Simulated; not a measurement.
SiO2

The calculation's input:

```
crystal:
  lattice:
    - [4.1551517022, 0.0, 0.0]
    - [0.0, 4.1551517022, 0.0]
    - [0.0, 0.0, 2.6613102772]
  atoms:
    - { symbol: Si, position: [0.5, 0.5, 0.484443753] }
    - { symbol: Si, position: [0.0, 0.0, 0.015556247] }
    - { symbol: O, position: [0.6751613848, 0.713689214, -0.0070421889] }
    - { symbol: O, position: [0.1751613848, 0.786310786, 0.5070421889] }
    - { symbol: O, position: [0.3248386152, 0.286310786, -0.0070421889] }
    - { symbol: O, position: [0.8248386152, 0.213689214, 0.5070421889] }
basis:
  ecutwfc: 520.0
kpoints:
  mp_grid: { grid: [6, 6, 8] }
hamiltonian:
  xc: lda
  pseudopotentials: { kind: paw, paw: { folder: soft_1 } }
scf:
  occupations: { method: gaussian, width: 0.05 }
output:
  forces: true
  stress: true
  eigenvalues: true
  write_density: true
  write_potential: true
  elf: true
  volumetric_format: npy
```

Command:

```sh
dft run input.yaml --threads 2 --pin off --max-ram 4096MiB --backend cpu --events-out ev --progress --plain --runs-dir out
```

Below, planes, directions and counts refer to the conventional cell (a = 4.16 Å, b = 4.16 Å, c = 2.66 Å, α = 90.00°, β = 90.00°, γ = 90.00°).

Space group P2₁2₁2; a point of a scan over the structure, not its minimum; a structure from a database of computed crystals, not necessarily the ambient phase; not relaxed (largest force 0.6 eV/Å); PAW files of the earlier set (soft_1).

These are results of DFT LDA, scalar-relativistic, plane waves, PAW, not measurements.

The density is the valence pseudo-density of a PAW calculation; it isn't the true density close to the nuclei.

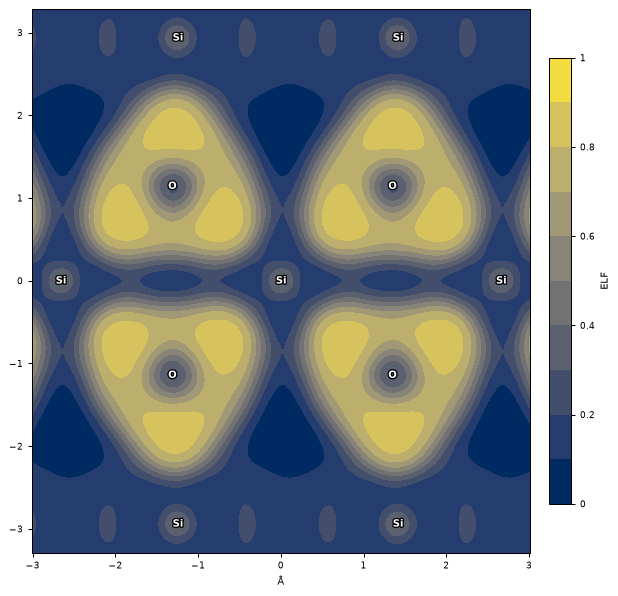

Figure 1. Electron localisation function on the (11̄0) plane of the conventional cell.

Interpret the plot.

Answer. The plane passes through Si and O nuclei.
Si–O (1.74 Å): the ELF peaks at about 0.85 between the atoms.
Si–O (1.77 Å): the ELF peaks at about 0.85 between the atoms.

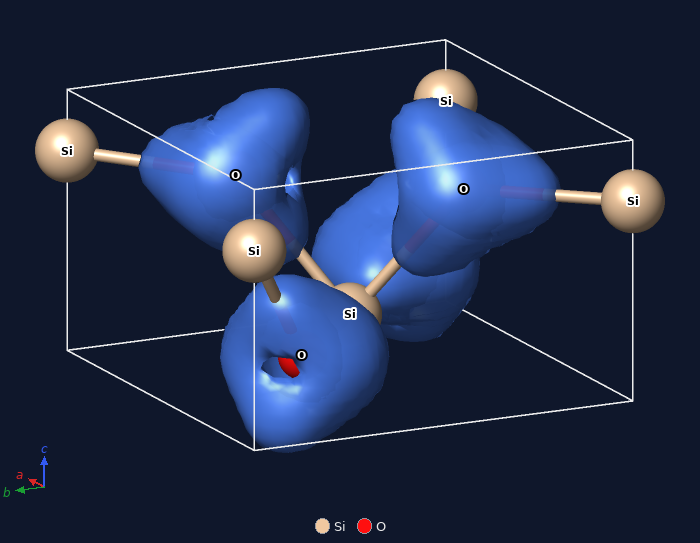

Figure 2. Isosurface of the ELF at 0.75 (blue), seen at an oblique angle. Core shells and regions of very low density are left out. Sticks mark near contacts.

Describe the localisation domains.

Answer. At this value the surface marks out four regions on O in which the atom's valence shell and bonds are merged, counted in one cell of 6 atoms. Any copies at cell faces, edges or corners count once.


 Si–O (1.80 Å): the ELF peaks at about 0.85 between the atoms.

Does the calculation make it a metal, or give it a gap?

Answer. It is gapped, with a Kohn–Sham gap of 5.9 eV on the k-point mesh (the band edges may lie off the mesh, which would make the gap smaller).

The LDA single point behind this (6 atoms in its input) needed 13 s of wall time on 2 threads of Arm Neoverse N1, with a peak memory of 0.38 GiB. The host was shared with other jobs. The program was a development build.
